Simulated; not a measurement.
# Charge state 0 of V_F-H in LiF (Fm-3m), part 2 of 2

Aim: the structure, spin and electronic states of V_F-H in LiF (Fm-3m) with charge 0. The model is a cell of 54 host atoms with 1 F taken out and 1 H put in.

Plane-wave PAW DFT, PBEsol; relaxation and single points of a defect supercell.

So far. Step 2 (Relaxation, PBEsol): Neighbours of the added atoms: H54: Li34 2.01, Li44 2.01, Li32 2.01 Å.

## 3. Single point

Level of this step: plane-wave PAW DFT, PBEsol; single point of a neutral defect supercell on the structure relaxed with PBEsol; PAW set soft_1.

The relaxed structure is kept and the sampling changed to a 2×2×2 shifted mesh. This run also reports how far each state near the gap is spread.

The sampling is now a 2×2×2 shifted mesh.

q0.point/input.yaml reads:

```yaml
crystal:
  checkpoint: "../q0.relax.run"
  host: checkpoint
basis:
  ecutwfc: 420
  xc_grid: 2
hamiltonian:
  xc: pbesol
  pseudopotentials: { kind: paw, paw: { folder: soft_1 }, xc_functional: pbe }
kpoints:
  mp_grid: { grid: [2, 2, 2], shift: [0.5, 0.5, 0.5] }
scf:
  occupations: { method: fermi_dirac, width: 0.01 }
  max_iter: 100
output:
  forces: true
  eigenvalues: true
  charged_corrections:
    epsilon: 2.09
    static_epsilon: 9.46
    defect_position: [0.5, 0.5, 0.5]
  eigenstates: { localisation: true }
  populations: true
  band_densities: [{ bands: [v1, v1] }, { bands: [c1, c1] }]
  write_density: true
  write_potential: true
  volumetric_format: npy
  elf: true
checkpoint:
  read: "../q0.relax.run"
  write: "../q0.point.run"
  compress: false
  write_wavefunctions: false
  write_every: 100000
```

Run with:

```
$ dft run input.yaml --threads 4 --pin off --max-ram 7536MiB --backend cpu --events-out ev --progress --plain --runs-dir out
```

Numbers of over 12 decimals in the logs are rounded to 6 here.

The log of the run:

```text
[...]
crystal.checkpoint: the structure is that of <dir>, a `relax` run, at its step 4: its result, under pbesol at a charge of 0 e; 54 atoms read, 0 with a starting moment; crystal.structure_sha256 for this input is
[...]
Crystal: 54 atoms, lattice volume = 434.138 Å³
Basis set: ecut = 420 eV, 8441 PW (Γ), exchange–correlation on 120×120×120 points (8 copies of the dense FFT grid, shifted against one another)
Bands: 186, of which v1, the nominal top of the filled ones, is band 132 counted from 1 (131 counted from 0)
Symmetry: 1 space group operations
[...]
k-points: 4 of 8 (time reversal used)
[...]
iter 1 solved again at ethr=7.59e-7 eV; its pass at ethr=3.10e-3 eV (dr2=2.00e-3 eV) is discarded
[...]
SCF iter   6: F=-26389.964343 eV  HF=-26389.964343 eV  |F-HF|=5.69e-9  |Δ(HF+E_count)|=   1.51e-7  Δρ=1.65e-6  dr2=1.29e-8  ethr=3.79e-11  ⟨swp⟩=21.0  Hψ=5673  notcnv=0
SCF 1 converged in 6 iterations: F = -26389.964343 eV  dr2 = 1.29e-8
[...]
SCF converged after 6 iterations
Free energy (F): -26389.964343 eV
[...]
Internal energy: -26389.964343 eV  (E = F + TS)
E sigma→0 (E₀):  -26389.964343 eV
Fermi energy:    6.663062 eV
[...]
--- Forces (eV/Å), atoms counted from 1 ---
  atom   1  Li    -0.00045970     0.00036281    -0.00018162
  atom   2  F      0.00024836     0.00013406     0.00016082
  [... 13 atoms left out ...]
  atom  16  F     -0.00132378     0.00131383     0.00000679
  [... 9 atoms left out ...]
  atom  26  F      0.00101843     0.00165296     0.00137849
  [... 1 atom left out ...]
  atom  28  Li     0.00373094     0.00620396     0.01459642
  [... 2 atoms left out ...]
  atom  31  F     -0.00012806     0.00038706    -0.00071398
  atom  32  Li     0.00408061     0.01387224     0.00614733
  [... 1 atom left out ...]
  atom  34  Li    -0.01350487    -0.00439493    -0.00363400
  [... 9 atoms left out ...]
  atom  44  Li     0.01449889     0.00404555     0.00342598
  [... 1 atom left out ...]
  atom  46  Li    -0.00405341    -0.01522179    -0.00596773
  [... 3 atoms left out ...]
  atom  50  Li    -0.00359297    -0.00608782    -0.01440820
  [... 3 atoms left out ...]
  atom  54  H      0.00018526    -0.00039882     0.00009912
  max |Σ_I F_I| component: 1.47e-5 eV/Å
--- Band table (eV) ---
[...]
[... further k-points left out ...]
--- Löwdin populations: 54 sites ---
  site symbol       q [e]
     0     Li      2.2211
     1      F      7.7196
  [... 13 atoms left out ...]
    15      F      7.7213
  [... 9 atoms left out ...]
    25      F      7.7213
  [... 1 atom left out ...]
    27     Li      2.2447
  [... 2 atoms left out ...]
    30      F      7.7213
    31     Li      2.2447
  [... 1 atom left out ...]
    33     Li      2.2448
  [... 9 atoms left out ...]
    43     Li      2.2447
  [... 1 atom left out ...]
    45     Li      2.2447
  [... 3 atoms left out ...]
    49     Li      2.2447
  [... 3 atoms left out ...]
    53      H      1.5671
  spilling = 0.006031 (of n_electrons = 264.000000)
--- Band densities, each state counted as filled ---
  window                                       electrons  max residual (eV)  cut levels
  bands: [v1, v1]                               2.000000             3.4e-9           0
  bands: [c1, c1]                               2.000000             7.0e-5           0
```

Run time: 26 s. Hardware: 4 threads of Arm Neoverse V1, shared host; peak memory 1.7 GiB; 98 s of CPU time.

Under PBEsol at a 2×2×2 shifted mesh the largest force component on this structure is 0.02 eV/Å.

States next to the filling edge at the first k-point, on the run's own zero (eigenstates.tsv). The participation number counts the atoms that a state is spread over, of 54; bands count from 0.

| spin | band | energy (eV) | occupation | participation | largest share on | share |
| --- | --- | --- | --- | --- | --- | --- |
| both | 126 | 0.678 | 2.00 | 24.9 | F39 | 0.05 |
| both | 127 | 0.707 | 2.00 | 24.1 | F2 | 0.06 |
| both | 128 | 0.707 | 2.00 | 24.1 | F53 | 0.06 |
| both | 129 | 0.802 | 2.00 | 25.3 | F6 | 0.05 |
| both | 130 | 0.802 | 2.00 | 25.3 | F18 | 0.05 |
| both | 131 | 3.009 | 2.00 | 2.3 | H54 | 0.65 |
| both | 132 | 10.227 | 0.00 | 52.1 | Li1 | 0.03 |
| both | 133 | 10.958 | 0.00 | 40.8 | H54 | 0.07 |
| both | 134 | 11.243 | 0.00 | 26.6 | H54 | 0.11 |
| both | 135 | 11.243 | 0.00 | 26.6 | H54 | 0.11 |
| both | 136 | 11.562 | 0.00 | 49.4 | F53 | 0.03 |

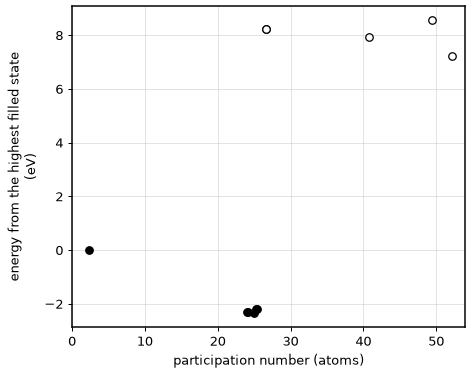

States next to the filling edge at the first k-point: energy against spread. Filled marks are occupied, open marks empty.

Under PBEsol at the first k-point of a 2×2×2 shifted mesh, the highest filled state is spread over 2 of 54 atoms, and the lowest empty one, 7.22 eV above it, is spread over 52 of 54 atoms.

Valence electrons by atom (Löwdin), nearest atoms first, with the excess over far atoms of the same element, which can also hold differences between inequivalent host sites (the log counts sites from 0):

| atom | distance from the centre (Å) | electrons | excess |
| --- | --- | --- | --- |
| H54 | 0.01 | 1.567 | - |
| Li32 | 2.01 | 2.245 | 0.024 |
| Li50 | 2.01 | 2.245 | 0.024 |
| Li44 | 2.01 | 2.245 | 0.024 |
| Li34 | 2.01 | 2.245 | 0.024 |
| Li28 | 2.02 | 2.245 | 0.024 |
| Li46 | 2.02 | 2.245 | 0.024 |
| F31 | 2.83 | 7.721 | 0.002 |

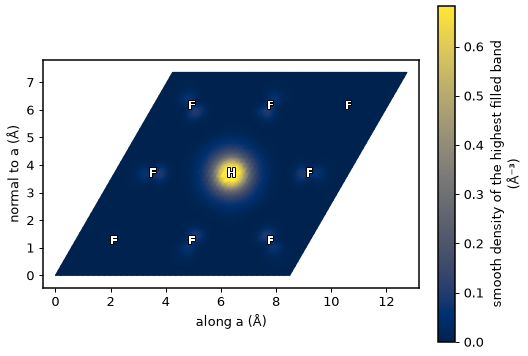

Smooth density of the highest filled band in the ac plane at fractional y = 0.500, through the centre, with atoms of F and H within 0.45 Å of it.

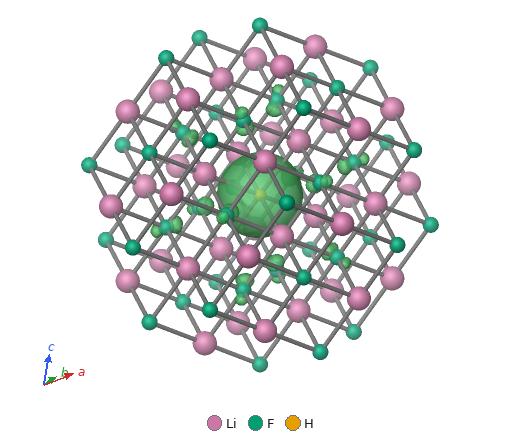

Surface of smooth density of the highest filled band = 0.049 Å⁻³, which holds about 70 % of the integral of its size. Atoms within 5.5 Å of the centre are drawn.

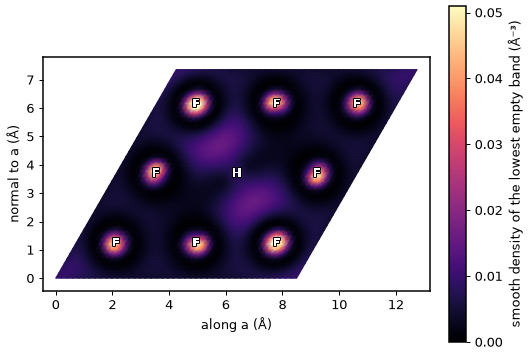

Smooth density of the lowest empty band in the ac plane at fractional y = 0.500, through the centre, with atoms of F and H within 0.45 Å of it.

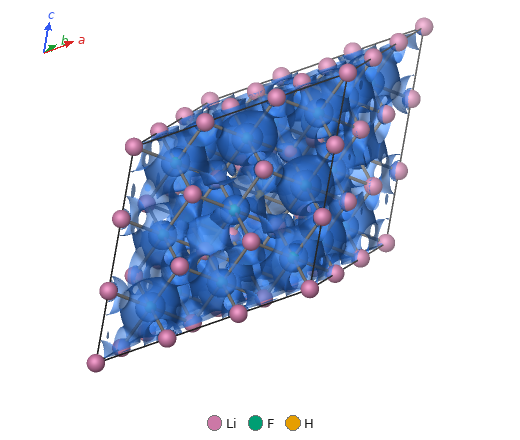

Surface of smooth density of the lowest empty band = 0.0043 Å⁻³, which holds about 70 % of the integral of its size. Bonds to atoms that aren't drawn are left out.

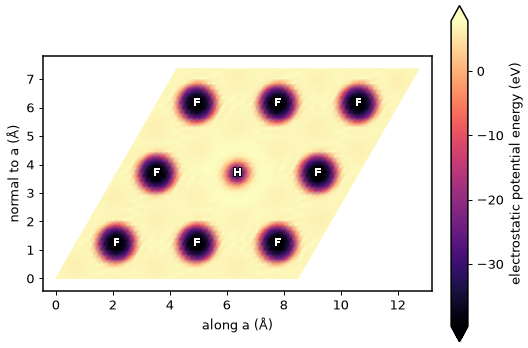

Electrostatic potential energy in the ac plane at fractional y = 0.500, through the centre, with atoms of F and H within 0.45 Å of it. With pseudopotentials it is smooth inside the atoms' cores, unlike the true potential.

From the caveats of place-levels on the PBEsol run of this state at a 2×2×2 shifted mesh, each cut to its opening words:

- charge 0: its alignment with the host at atomic sites is doubtful: the cell is too small to show whether the defect's potential has decayed: take a larger one

## 4. What came out

| Quantity | Value |
| --- | --- |
| charge | 0 |
| total moment | none, the run has no spin polarisation |
| energy gained in the first finished relaxation of this state as set up | 0.43 eV, from the start as set up |
| largest displacement from the places given at the start | 0.33 Å |
| atoms nearest to the centre | H 0.01, Li 2.01, Li 2.01, Li 2.01, Li 2.01, Li 2.02, Li 2.02 Å |
| highest filled state at the first k-point | spread over 2 of 54 atoms |
| lowest empty state at the first k-point | 7.22 eV above it, spread over 52 of 54 atoms |

At charge 0 the cell relaxes by 0.43 eV from its start (a figure that depends in part on that start) in its first finished relaxation; after the last one (PBEsol) atoms stand up to 0.33 Å from the places given at the start; at the first k-point the highest filled state is spread over 2 of 54 atoms and the lowest empty one lies 7.22 eV above it. place-levels (PBEsol) holds charge 0 at 0 μB (lowest) and 2 μB (5.61 eV over the lowest), and puts (+1/0) at 1.90 eV above the valence top, with a gap of 9.06 eV. The energy fell by 0.432 eV from the randomly displaced start; against the sites as typed, H54 ends farthest off, by 0.33 Å, once the mean shift is taken out. What this leaves open: the images are only 8.5 Å apart; PBEsol makes the gap too small and tends to spread out bound carriers.

[Logs are printed without paths, hosts, clocks, repeated set-up lines and the standing remarks that a program may print on its own settings, such as how far it seeks lower states.]

[Hosts, paths, dates, database ids (printed as entryN), source tags and the programs' standing remarks are cut or masked in the printed files.]

[A defect's name tells the site on which it was built; relaxed atoms can leave that site.]

[For some hosts the program warned that the k-mesh of the response run may be too coarse for force constants and the static dielectric constant; such warnings are not shown here.]
